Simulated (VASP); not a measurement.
# Native point defects of Te2Mo, part 5 of 13

Wanted: a map of the native defects of Te2Mo, all in one supercell and at one level. The start is a cell from a database of measured crystal structures.

VASP 6.6.1, plane waves and PAW; the level of theory is named at each step.

So far. Step 2 (Relaxing the host crystal): The run ended after 14 ionic steps, 0.054 eV below its first step, once forces and stress met EDIFFG = -0.02. Step 4 (The supercell without the defect): The perfect cell has a gap of 0.99 eV on this mesh, with its valence-band top at 7.471 eV, and charged states follow.

## 5. Reference Mo

This step: LDA; plane waves and PAW (Mo) (VASP 6.6.1).

System of this step: Mo. Symmetry: Im-3m, No. 229, cubic system. Conventional cell: a = 3.150 Å, b = 3.150 Å, c = 3.150 Å, α = 90.00°, β = 90.00°, γ = 90.00°. Nearest to Mo lie 8 Mo at 2.73 Å.

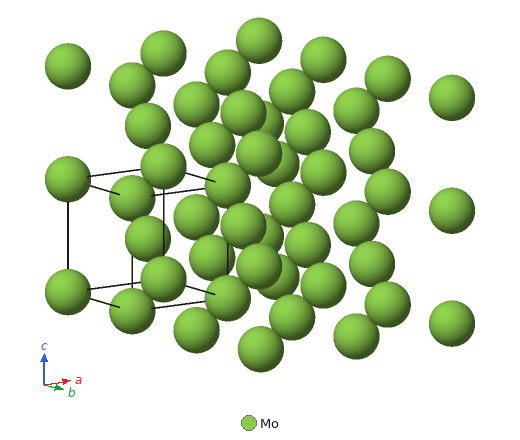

The cell of this step (molybdenum green). 2×3×2 conventional cells are drawn. Some periodic images of atoms are drawn too.

The reference for Mo is its crystal, relaxed at the cutoff of the large cell.

INCAR

```
SYSTEM = Mo
PREC = Normal
ENCUT = 300
EDIFF = 1E-05
NELM = 120
ISMEAR = 1
SIGMA = 0.1
LREAL = Auto
ALGO = Fast
GGA = CA
NBANDS = 9
LASPH = .TRUE.
LORBIT = 11
LWAVE = .FALSE.
LCHARG = .FALSE.
KPAR = 8
IBRION = 2
NSW = 25
ISIF = 3
EDIFFG = -0.02
POTIM = 0.4
```

POSCAR

```
Mo
1.0
   -1.5750000000      1.5750000000      1.5750000000
    1.5750000000     -1.5750000000      1.5750000000
    1.5750000000      1.5750000000     -1.5750000000
Mo
1
Direct
    0.0000000000      0.0000000000      0.0000000000
```

KPOINTS

```
Automatic mesh
0
Gamma
12 12 12
0 0 0
```

Potentials, in the order of the species: Mo (LDA family, release 64).

Command:

```bash
> mpirun -np 8 vasp_std
```

What it wrote:

```text
[banner, memory and clock lines left out]
running    8 mpi-ranks, on    1 nodes
 distrk:  each k-point on    1 cores,    8 groups
 distr:  one band on    1 cores,    1 groups

 POSCAR found type information on POSCAR Mo
 POSCAR found :  1 types and       1 ions
 [... a notice as in an earlier step ...]

|                                                                             |
|               ----> ADVICE to this user running VASP <----                  |
|                                                                             |
|     You have a (more or less) 'small supercell' and for smaller cells       |
|     it is recommended to use the reciprocal-space projection scheme!        |
|     The real-space optimization is not efficient for small cells and it     |
|     is also less accurate ...                                               |
|     Therefore, set LREAL=.FALSE. in the INCAR file.                         |
|                                                                             |

 LDA part: xc-table for (Slater(with rela. corr.)+CA(PZ))
 , standard interpolation
 POSCAR, INCAR and KPOINTS ok, starting setup
 FFT: planning ... GRIDC
 FFT: planning ... GRID_SOFT
 FFT: planning ... GRID
 WAVECAR not read
 entering main loop
       N       E                     dE             d eps       ncg     rms          rms(c)
DAV:   1    -0.252602831316E+01   -0.25260E+01   -0.21252E+03  1424   0.344E+02
DAV:   2    -0.128639824601E+02   -0.10338E+02   -0.99279E+01  1426   0.752E+01
DAV:   3    -0.129779057321E+02   -0.11392E+00   -0.11254E+00  1462   0.739E+00
DAV:   4    -0.129780100677E+02   -0.10434E-03   -0.10434E-03  1420   0.216E-01
DAV:   5    -0.129780101797E+02   -0.11200E-06   -0.11078E-06  1443   0.667E-03    0.150E+01
RMM:   6    -0.123654781369E+02    0.61253E+00   -0.33290E-01  1296   0.384E+00    0.548E+00
RMM:   7    -0.122066840928E+02    0.15879E+00   -0.21925E-01  1296   0.313E+00    0.865E-01
RMM:   8    -0.122024048977E+02    0.42792E-02   -0.10639E-02  1296   0.103E+00    0.143E-01
RMM:   9    -0.122022596990E+02    0.14520E-03   -0.52418E-04  1287   0.174E-01    0.323E-02
RMM:  10    -0.122022565340E+02    0.31650E-05   -0.73879E-05  1291   0.588E-02
   1 F= -.12202257E+02 E0= -.12202182E+02  d E =-.122023E+02
 curvature:   0.00 expect dE= 0.000E+00 dE for cont linesearch  0.000E+00
 trial: gam= 0.00000 g(F)=  0.766E-64 g(S)=  0.185E+00 ort = 0.000E+00 (trialstep = 0.100E+01)
 search vector abs. value=  0.185E+00
 bond charge predicted
       N       E                     dE             d eps       ncg     rms          rms(c)
DAV:   1    -0.122485416780E+02   -0.46282E-01   -0.92043E+00  1298   0.230E+01    0.832E+00
RMM:   2    -0.121036034513E+02    0.14494E+00   -0.75802E-02  1296   0.235E+00    0.290E+00
RMM:   3    -0.120613490969E+02    0.42254E-01   -0.34219E-02  1296   0.127E+00    0.262E-01
RMM:   4    -0.120608619199E+02    0.48718E-03   -0.23010E-03  1296   0.416E-01    0.103E-01
RMM:   5    -0.120609947710E+02   -0.13285E-03   -0.22201E-04  1244   0.772E-02    0.139E-02
RMM:   6    -0.120610133318E+02   -0.18561E-04   -0.29607E-05  1107   0.298E-02    0.246E-02
RMM:   7    -0.120610129337E+02    0.39805E-06   -0.35932E-06   830   0.152E-02
   2 F= -.12061013E+02 E0= -.12060995E+02  d E =0.141244E+00
 trial-energy change:    0.141244  1 .order    0.157116   -0.184555    0.498786
 step:   0.2993(harm=  0.2701)  dis= 0.00000  next Energy=   -12.230301 (dE=-0.280E-01)
 bond charge predicted
       N       E                     dE             d eps       ncg     rms          rms(c)
DAV:   1    -0.123212250469E+02   -0.26021E+00   -0.43850E+00  1298   0.155E+01    0.554E+00
RMM:   2    -0.122493579800E+02    0.71867E-01   -0.49961E-02  1296   0.187E+00    0.210E+00
RMM:   3    -0.122309162175E+02    0.18442E-01   -0.16573E-02  1296   0.861E-01    0.608E-02
RMM:   4    -0.122306986080E+02    0.21761E-03   -0.96355E-04  1296   0.272E-01    0.332E-02
RMM:   5    -0.122307296768E+02   -0.31069E-04   -0.12267E-04  1210   0.570E-02    0.230E-02
RMM:   6    -0.122307369542E+02   -0.72774E-05   -0.25596E-05  1030   0.242E-02
   3 F= -.12230737E+02 E0= -.12230731E+02  d E =-.284804E-01
 curvature:  -0.13 expect dE=-0.377E-05 dE for cont linesearch -0.377E-05
 trial: gam=-0.01215 g(F)=  0.271E-64 g(S)=  0.279E-04 ort = 0.227E-02 (trialstep = 0.860E+00)
 search vector abs. value=  0.433E-08
 reached required accuracy - stopping structural energy minimisation
```

Elapsed: 2.6 s, on 8 MPI ranks of Intel Xeon Platinum 8375C at 2.90GHz (Ice Lake), shared host; peak memory 0.79 GiB; 14 s of CPU time.

OUTCAR, selected parts (step 5):

```text
   k-points           NKPTS =     72   k-points in BZ     NKDIM =     72   number of bands    NBANDS=      9

   ENCUT  =  300.0 eV  22.05 Ry    4.70 a.u.   3.85  3.85  3.85*2*pi/ulx,y,z

   NELECT =       6.0000    total number of electrons

 E-fermi :   7.2397

 k-point     1 :       0.0000    0.0000    0.0000
  band No.  band energies     occupation
      1      -0.0827      2.00000
      2       5.8008      2.00000
      3       5.8008      2.00000
      4       5.8008      2.00000
      5       8.9610     -0.00000
      6       8.9610     -0.00000
      7      23.8566      0.00000
      8      23.8566      0.00000
      9      23.8566      0.00000

  Total       -0.0155352     -0.0155352     -0.0155352      0.0000000      0.0000000      0.0000000
  in kB       -1.6644404     -1.6644404     -1.6644404      0.0000000      0.0000000      0.0000000
  external PRESSURE =      -1.6644404 kB  Pullay stress =       0.0000000 kB

 POSITION                                       TOTAL-FORCE (eV/Angst)
 -----------------------------------------------------------------------------------
      0.00000      0.00000     -0.00000         0.000000      0.000000      0.000000
 -----------------------------------------------------------------------------------
    total drift:                               -0.000000      0.000000     -0.000000

  FREE ENERGIE OF THE ION-ELECTRON SYSTEM (eV)
  ---------------------------------------------------
  free  energy   TOTEN  =       -12.2307369542 eV

  energy  without entropy=      -12.2307179290  energy(sigma->0) =      -12.23073061

[... 1 part as in an earlier step ...]

[... 15 further parts left out ...]
```

The run keeps the 48 symmetry operations of its start, so it cannot find a distortion of lower symmetry.

The steps of the relaxation:

| step | energy less that of the first step (eV) | largest force (eV/Å) | pressure (GPa) | volume (Å³) |
| --- | --- | --- | --- | --- |
| 1 | 0.0000 | 0.0000 | -12.94 | 15.63 |
| 2 | 0.1412 | 0.0000 | 40.64 | 13.45 |
| 3 | -0.0285 | 0.0000 | -0.17 | 14.95 |

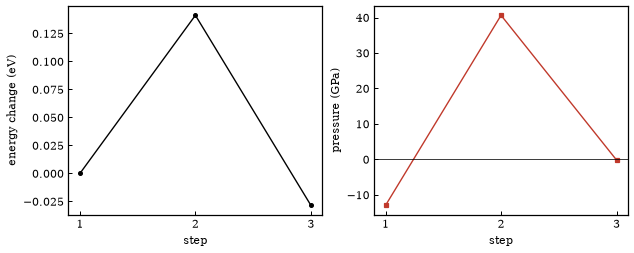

Energy and pressure along the relaxation.

| conventional cell, symmetrised | before | after | change |
| --- | --- | --- | --- |
| a (Å) | 3.150 | 3.104 | -1.5 % |
| b (Å) | 3.150 | 3.104 | -1.5 % |
| c (Å) | 3.150 | 3.104 | -1.5 % |
| volume (Å³/atom) | 15.63 | 14.95 | -4.3 % |

Final coordinates:

```xyz
1
Lattice="-1.5520 1.5520 1.5520 1.5520 -1.5520 1.5520 1.5520 1.5520 -1.5520" Properties=species:S:1:pos:R:3 pbc="T T T"
Mo    0.0000    0.0000    0.0000
```

This step gave:

```
electronic cycles   : 23
electrons           : 6
free energy (TOTEN) : -12.23 eV
Fermi energy        : 7.240 eV
metallic            : yes
```

The run ended after 3 ionic steps, 0.028 eV below its first step, once forces and stress met EDIFFG = -0.02.

Energy at zero smearing: -12.23073 eV.

## 6. Reference Te

This step: LDA; plane waves and PAW (Te) (VASP 6.6.1).

System of this step: Te. It takes space group P3_121 (No. 152, trigonal). The conventional cell has a = 4.601 Å, b = 4.601 Å, c = 5.900 Å, α = 90.00°, β = 90.00°, γ = 120.00°. Nearest to Te lie 2 Te at 2.84 Å.

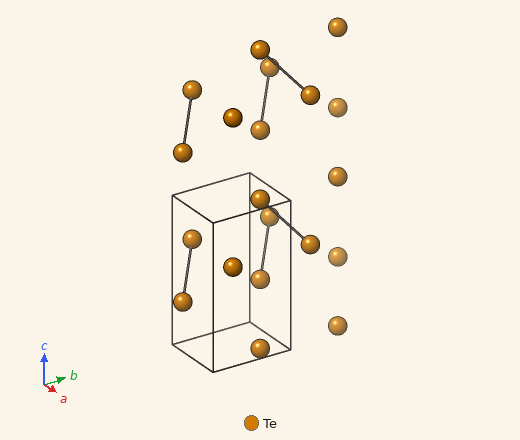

The cell of this step (tellurium orange). Bonds to atoms that aren't drawn are left out. 1×2×2 cells are drawn. Some periodic images of atoms are drawn too.

The reference for Te is its crystal, relaxed at the cutoff of the large cell.

INCAR

```
SYSTEM = Te
PREC = Normal
ENCUT = 300
EDIFF = 1E-05
NELM = 120
ISMEAR = 0
SIGMA = 0.1
LREAL = Auto
ALGO = Fast
GGA = CA
NBANDS = 15
LORBIT = 11
LWAVE = .FALSE.
LCHARG = .FALSE.
KPAR = 8
LASPH = .TRUE.
IBRION = 2
NSW = 25
ISIF = 3
EDIFFG = -0.02
POTIM = 0.4
```

POSCAR

```
Te
1.0
    4.6013525159      0.0000000000      0.0000000000
   -2.3006762580      3.9848881706      0.0000000000
    0.0000000000      0.0000000000      5.9000620010
Te
3
Direct
    0.2566971700      0.0000000000      0.3333333300
    0.0000000000      0.2566971700      0.6666666700
    0.7433028300      0.7433028300      0.0000000000
```

KPOINTS

```
Automatic mesh
0
Gamma
7 7 5
0 0 0
```

The projector-augmented-wave data sets are Te (LDA family, release 64).

Command:

```bash
> mpirun -np 8 vasp_std
```

What it wrote:

```text
[banner, memory and clock lines left out]
running    8 mpi-ranks, on    1 nodes
 distrk:  each k-point on    1 cores,    8 groups
 distr:  one band on    1 cores,    1 groups

 POSCAR found type information on POSCAR Te
 POSCAR found :  1 types and       3 ions
 [... a notice as in an earlier step ...]

 [... a notice as in an earlier step ...]

 LDA part: xc-table for (Slater(with rela. corr.)+CA(PZ))
 , standard interpolation
 POSCAR, INCAR and KPOINTS ok, starting setup
 FFT: planning ... GRIDC
 FFT: planning ... GRID_SOFT
 FFT: planning ... GRID
 WAVECAR not read
 entering main loop
       N       E                     dE             d eps       ncg     rms          rms(c)
DAV:   1     0.546169715918E+02    0.54617E+02   -0.46509E+03   960   0.607E+02
DAV:   2    -0.769545201208E+01   -0.62312E+02   -0.59604E+02  1283   0.118E+02
DAV:   3    -0.112312631371E+02   -0.35358E+01   -0.35246E+01  1156   0.326E+01
DAV:   4    -0.113035701575E+02   -0.72307E-01   -0.72302E-01  1478   0.548E+00
DAV:   5    -0.113039266378E+02   -0.35648E-03   -0.35648E-03  1205   0.323E-01    0.114E+01
RMM:   6    -0.112574391743E+02    0.46487E-01   -0.22271E-02   960   0.755E-01    0.702E+00
RMM:   7    -0.112399200955E+02    0.17519E-01   -0.47008E-02   960   0.123E+00    0.254E-01
RMM:   8    -0.112391973975E+02    0.72270E-03   -0.73572E-03   960   0.583E-01    0.701E-02
RMM:   9    -0.112392576384E+02   -0.60241E-04   -0.92737E-04   982   0.247E-01    0.615E-02
RMM:  10    -0.112392630240E+02   -0.53856E-05   -0.14562E-04   968   0.102E-01    0.861E-03
RMM:  11    -0.112392669662E+02   -0.39422E-05   -0.48344E-05   842   0.526E-02
   1 F= -.11239267E+02 E0= -.11239267E+02  d E =-.112393E+02
 curvature:   0.00 expect dE= 0.000E+00 dE for cont linesearch  0.000E+00
 trial: gam= 0.00000 g(F)=  0.205E-02 g(S)=  0.109E+00 ort = 0.000E+00 (trialstep = 0.100E+01)
 search vector abs. value=  0.111E+00
 bond charge predicted
       N       E                     dE             d eps       ncg     rms          rms(c)
DAV:   1    -0.114847186500E+02   -0.24546E+00   -0.41920E+00   967   0.919E+00    0.244E+00
RMM:   2    -0.113497273315E+02    0.13499E+00   -0.17029E-01   960   0.228E+00    0.118E+00
RMM:   3    -0.112940205979E+02    0.55707E-01   -0.13888E-01   960   0.175E+00    0.715E-01
RMM:   4    -0.112946336392E+02   -0.61304E-03   -0.11658E-02   960   0.686E-01    0.727E-01
RMM:   5    -0.112948091466E+02   -0.17551E-03   -0.16685E-03   961   0.269E-01    0.807E-01
RMM:   6    -0.112950461482E+02   -0.23700E-03   -0.28701E-03   963   0.259E-01    0.524E-01
RMM:   7    -0.112944290021E+02    0.61715E-03   -0.77309E-04   960   0.165E-01    0.210E-01
RMM:   8    -0.112943458654E+02    0.83137E-04   -0.13206E-04   960   0.788E-02    0.160E-01
RMM:   9    -0.112943408456E+02    0.50198E-05   -0.17687E-05   672   0.288E-02
   2 F= -.11294341E+02 E0= -.11294341E+02  d E =-.550739E-01
[... from here on, the cycles between the ionic steps are left out ...]
   3 F= -.11294204E+02 E0= -.11294204E+02  d E =-.549367E-01
   4 F= -.11326688E+02 E0= -.11326688E+02  d E =-.324844E-01
   5 F= -.11391642E+02 E0= -.11391641E+02  d E =-.974384E-01
   6 F= -.11336961E+02 E0= -.11336603E+02  d E =-.427573E-01
   7 F= -.11402642E+02 E0= -.11402640E+02  d E =-.108438E+00
   8 F= -.11403020E+02 E0= -.11403018E+02  d E =-.108816E+00
   9 F= -.11396595E+02 E0= -.11396591E+02  d E =0.642468E-02
  10 F= -.11408578E+02 E0= -.11408576E+02  d E =-.555842E-02
  11 F= -.11408579E+02 E0= -.11408577E+02  d E =-.555931E-02
  12 F= -.11409413E+02 E0= -.11409408E+02  d E =-.834389E-03
 trial-energy change:   -0.000834  1 .order   -0.000820   -0.001016   -0.000625
 step:   4.5599(harm=  4.5599)  dis= 0.01101  next Energy=   -11.409897 (dE=-0.132E-02)
 bond charge predicted
       N       E                     dE             d eps       ncg     rms          rms(c)
DAV:   1    -0.114100935360E+02   -0.67907E-03   -0.75113E-02  1107   0.149E+00    0.166E-01
RMM:   2    -0.114101522160E+02   -0.58680E-04   -0.31168E-03   960   0.334E-01    0.693E-02
RMM:   3    -0.114101034637E+02    0.48752E-04   -0.37903E-04   960   0.137E-01    0.238E-02
RMM:   4    -0.114101001975E+02    0.32662E-05   -0.56871E-05   942   0.585E-02
  13 F= -.11410100E+02 E0= -.11410082E+02  d E =-.152134E-02
 curvature:  -2.54 expect dE=-0.840E-04 dE for cont linesearch -0.582E-05
 trial: gam=-0.05631 g(F)=  0.328E-05 g(S)=  0.299E-04 ort = 0.384E-04 (trialstep = 0.232E+01)
 search vector abs. value=  0.309E-04
 reached required accuracy - stopping structural energy minimisation
```

Run time: 19 s. Hardware: 8 MPI ranks; peak memory 1.1 GiB.

From OUTCAR (step 6):

```text
   k-points           NKPTS =     32   k-points in BZ     NKDIM =     32   number of bands    NBANDS=     15

   ENCUT  =  300.0 eV  22.05 Ry    4.70 a.u.   6.50  6.50  8.33*2*pi/ulx,y,z

   NELECT =      18.0000    total number of electrons

 E-fermi :   6.8816

 k-point     1 :       0.0000    0.0000    0.0000
  band No.  band energies     occupation
    ...
      5       4.2445      2.00000
      6       4.2446      2.00000
      7       5.0160      2.00000
      8       5.0160      2.00000
      9       5.6271      2.00000
     10       7.8416      0.00000
     11       7.8416      0.00000
     12       8.5190      0.00000
     13      11.6238      0.00000
     14      11.6238      0.00000
    ...

  Total       -0.0298943     -0.0298943     -0.0231011      0.0000000      0.0000000      0.0000000
  in kB       -0.5087649     -0.5087649     -0.3931532      0.0000000      0.0000000      0.0000000
  external PRESSURE =      -0.4702277 kB  Pullay stress =       0.0000000 kB

 POSITION                                       TOTAL-FORCE (eV/Angst)
 -----------------------------------------------------------------------------------
      1.23001      0.00000      1.97508         0.005322      0.000000      0.000000
      3.66824      1.06522      3.95016        -0.002661      0.004609      0.000000
      1.52662      2.64418      0.00000        -0.002661     -0.004609     -0.000000
 -----------------------------------------------------------------------------------
    total drift:                                0.000004     -0.000000      0.000000

  FREE ENERGIE OF THE ION-ELECTRON SYSTEM (eV)
  ---------------------------------------------------
  free  energy   TOTEN  =       -11.4101001975 eV

  energy  without entropy=      -11.4100638034  energy(sigma->0) =      -11.41008200

[... 1 part as in an earlier step ...]

[... 15 further parts left out ...]
```

CONTCAR:

```
Te
   1.00000000000000
     4.2832438743270069    0.0000000000039674    0.0000000000000000
    -2.1416219372066112    3.7093980058193989    0.0000000000000000
    -0.0000000000000000    0.0000000000000001    5.9252343209934173
  Te
     3
Direct
     0.2871681447951953    0.0000000000000098    0.3333333300000021
     0.9999999999999942    0.2871681447951644    0.6666666699999979
     0.7128318552048104    0.7128318552048258    0.0000000000000000
```

After so large a change of volume the plane waves of the start cell no longer fit, so the final stress carries a basis-set error. The run keeps the 6 symmetry operations of its start, so it cannot find a distortion of lower symmetry.

Relaxation path:

| step | energy less that of the first step (eV) | largest force (eV/Å) | pressure (GPa) | volume (Å³) |
| --- | --- | --- | --- | --- |
| 1 | 0.0000 | 0.1330 | -2.49 | 108.18 |
| 2 | -0.0551 | 0.5032 | 0.58 | 101.32 |
| 3 | -0.0549 | 0.4689 | 0.07 | 101.93 |
| 4 | -0.0874 | 0.4061 | 0.02 | 100.45 |
| 5 | -0.1524 | 0.2115 | 0.33 | 96.04 |
| 6 | -0.0977 | 0.0400 | 3.09 | 87.33 |
| 7 | -0.1634 | 0.1444 | 0.84 | 93.53 |
| 8 | -0.1638 | 0.1285 | 0.94 | 92.87 |
| 9 | -0.1573 | 0.0749 | -1.49 | 96.44 |
| 10 | -0.1693 | 0.0463 | -0.07 | 94.31 |
| 11 | -0.1693 | 0.0488 | -0.07 | 94.28 |
| 12 | -0.1701 | 0.0269 | -0.07 | 94.22 |
| 13 | -0.1708 | 0.0053 | -0.05 | 94.14 |

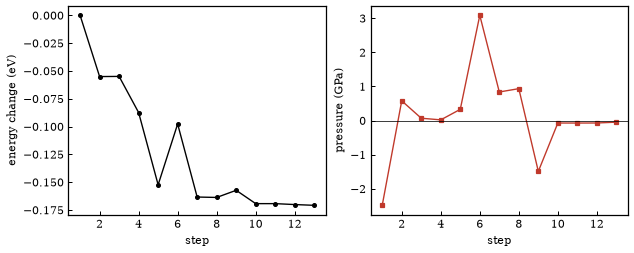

Energy and pressure along the relaxation.

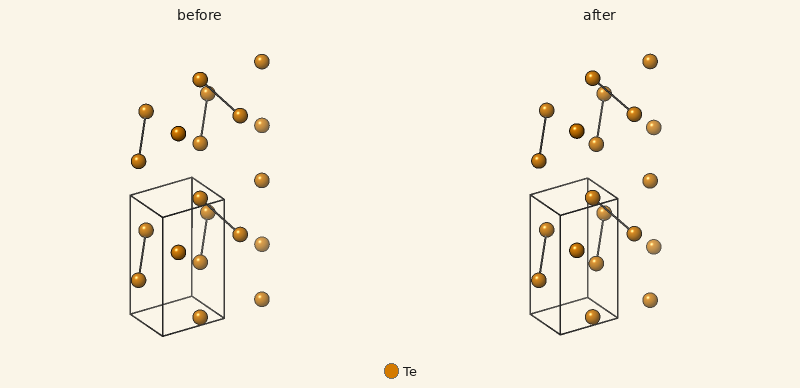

Before and after, at one scale. Bonds to atoms that aren't drawn are left out.

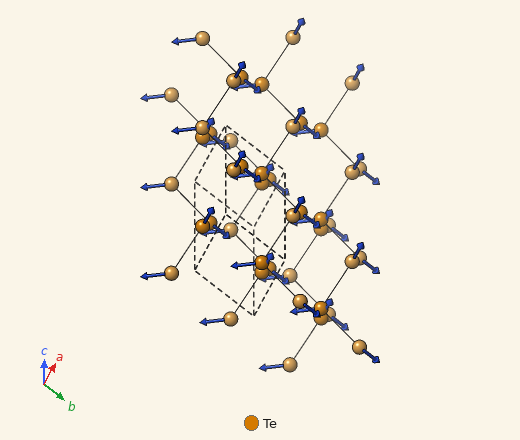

Displacements in the relaxation, exaggerated, measured against the changing cell; the longest in the cell stands for 0.13 Å. 1×2×2 cells are drawn. Some periodic images of atoms are drawn too.

| conventional cell, symmetrised | before | after | change |
| --- | --- | --- | --- |
| a (Å) | 4.601 | 4.283 | -6.9 % |
| b (Å) | 4.601 | 4.283 | -6.9 % |
| c (Å) | 5.900 | 5.925 | +0.4 % |
| volume (Å³/atom) | 36.06 | 31.38 | -13.0 % |

The atoms that moved most (Å, as changes of fractional coordinates times the final cell):

| atom | dx | dy | dz | length |
| --- | --- | --- | --- | --- |
| Te2 | -0.065 | 0.113 | 0.000 | 0.131 |
| Te3 | -0.065 | -0.113 | 0.000 | 0.131 |
| Te1 | 0.131 | 0.000 | 0.000 | 0.131 |

The relaxed structure:

```xyz
3
Lattice="4.2832 0.0000 0.0000 -2.1416 3.7094 0.0000 0.0000 0.0000 5.9252" Properties=species:S:1:pos:R:3 pbc="T T T"
Te    1.2300    0.0000    1.9751
Te   -0.6150    1.0652    3.9502
Te    1.5266    2.6442    0.0000
```

Numbers from this step:

* electronic cycles: 89
* electrons: 18
* free energy (TOTEN): -11.41 eV
* Fermi energy: 6.882 eV
* metallic: no
* gap on the k-mesh: 0.4077 eV
* least direct gap on the k-mesh: 0.5811 eV

The run ended after 13 ionic steps, 0.171 eV below its first step, once forces and stress met EDIFFG = -0.02.

Energy at zero smearing: -11.41008 eV.

(Part 5 of 13 ends here.)

[Lines on the potential files, build, host, timing and source positions are cut from VASP's logs without a mark.]

[Logs are printed without paths, hosts, clocks, repeated set-up lines and the standing remarks that a program may print on its own settings, such as how far it seeks lower states.]

[Hosts, paths, dates, database ids (printed as entryN), source tags and the programs' standing remarks are cut or masked in the printed files.]

[Runs that stopped without an error message from VASP are left out.]

[In band tables of VASP the shares of atoms and orbitals are scaled to a sum of 1 inside the atoms' spheres.]
